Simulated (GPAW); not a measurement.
**Collinear magnetic orders of MnS (Rambergite) with GPAW**

A self-consistent run ends on one state, which hangs on the start. Several orders of MnS (Rambergite) are started in GPAW and their energies compared.

Program: GPAW 26.7.0. Level of theory: PBE with U = 4 eV on Mn d; plane waves with GPAW's PAW setups, scalar-relativistic. Results are calculated unless marked as measured.

The database entry behind the starting cell differs from later determinations by our own check (about 0.3 % short against later determinations), so it need not match the best structure at ambient conditions.

**1. The structure**

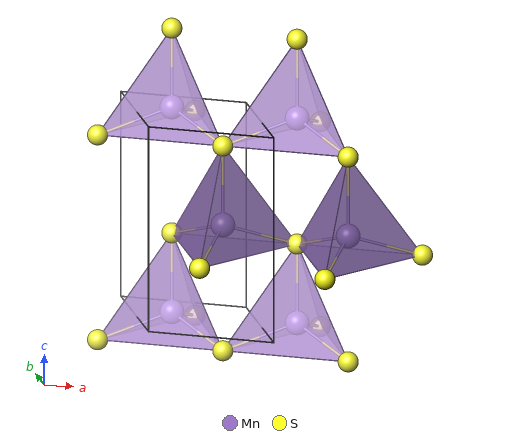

The starting structure, seen slightly off an axis (manganese light purple, sulfur yellow). 2×1×1 cells are drawn. Some periodic images of atoms are drawn too.

**2. Start 1: ferro ++**

The parallel start comes first: it fits the smallest cell, keeps the most symmetry and shows whether parallel moments form. A Hubbard term is added for the open shell, at a value in common use.

File order1.py:

```python
import json
import numpy as np
from ase import Atoms
from ase.parallel import paropen, parprint
from gpaw import GPAW

atoms = Atoms(['Mn', 'Mn', 'S', 'S'],
    cell=[[3.976, 0.0, 0.0],
         [-1.988, 3.44331701, 0.0],
         [0.0, 0.0, 6.432]],
    scaled_positions=[[0.33333333, 0.66666667, 0.0],
         [0.66666667, 0.33333333, 0.5],
         [0.33333333, 0.66666667, 0.385],
         [0.66666667, 0.33333333, 0.885]],
    pbc=True,
    magmoms=[4.5, 4.5, 0.0, 0.0])
atoms.calc = GPAW(mode={'name': 'pw', 'ecut': 550},
    xc='PBE',
    kpts={'size': (10, 10, 6), 'gamma': True},
    occupations={'name': 'fermi-dirac', 'width': 0.1},
    convergence={'density': 1e-05, 'energy': 1e-05},
    maxiter=200,
    setups={'Mn': ':d,4.0'},
    txt='order1.txt')
e = atoms.get_potential_energy(force_consistent=True)
res = {'free_energy': e, 'energy_sigma0': atoms.get_potential_energy(), 'fermi_energy': atoms.calc.get_fermi_level()}
res['moments'] = atoms.get_magnetic_moments().tolist()
res['total'] = atoms.get_magnetic_moment()
parprint('site moments (muB):', np.round(res['moments'], 3))
parprint(f"total moment: {res['total']:.3f} muB")
parprint(f'free energy: {e:.6f} eV')
atoms.calc.write('order1.gpw')
with paropen('results.json', 'w') as f:
    json.dump(res, f)
```

The run is started by

```
> OMP_NUM_THREADS=1 mpirun -n 4 gpaw python order1.py > order1.log
```

Planned after this: run 2 (antiferro q=(0,1/2,0) +--+); start 3: antiferro +-; run 4 (no spin polarisation); the states side by side. Settings of the main run: cutoff 550 eV, 10×5×6 k-mesh, fermi-dirac occupations, smearing width 0.1 eV, mesh matched on, collinear spin, starting moments 4.5 -4.5 -4.5 4.5 0 0 0 0 μB.

Q: Predict the largest site moment.

Opposed moments of equal size cancel, so the cell has no net moment. Symmetry leaves 2 kinds of site among the 8 atoms, and equivalent atoms carry values of equal size. The lowest state found is antiferromagnetic, reached from the start antiferro q=(0,1/2,0) +--+, with moments up to 4.41 μB.

```
lowest state found                      : antiferromagnetic (started as antiferro q=(0,1/2,0) +--+)
largest site moment                     : 4.41 μB
next state                              : antiferromagnetic, 34.9 meV a seeded atom higher
run without spin seeds, over the lowest : 4516 meV a seeded atom
```

The next state costs 35 meV a seeded atom. Under a U a spinless open shell is left with part-filled orbitals, which the U penalises, so its energy is no clean measure of what the moments gain. This is the lowest of 4 finished starts, no proof of the ground state.

Measured cost of this study's runs, whether or not they are used above (GPAW, whole script, PBE+U, MnS, cutoff 550 eV), all on 4 MPI ranks of Intel Xeon Platinum 8259CL at 2.50GHz (Skylake/Cascade Lake), shared host:

| atoms | k-mesh | runs | wall time |
| --- | --- | --- | --- |
| 4 | 10×10×6 | 3 | 2.4 to 2.8 min each |
| 8 | 10×5×6 | 1 | 8.5 min |

[Logs and program files are shortened in this print: banners, set-up blocks, solver, clock and traceback lines can be left out without a mark of their own.]

[Logs are printed without paths, hosts, clocks, repeated set-up lines and the standing remarks that a program may print on its own settings, such as how far it seeks lower states.]

[Hosts, paths, dates, database ids (printed as entryN), source tags and the programs' standing remarks are cut or masked in the printed files.]

[Where a cell is said to come from a database of computed structures, the database is the Materials Project.]
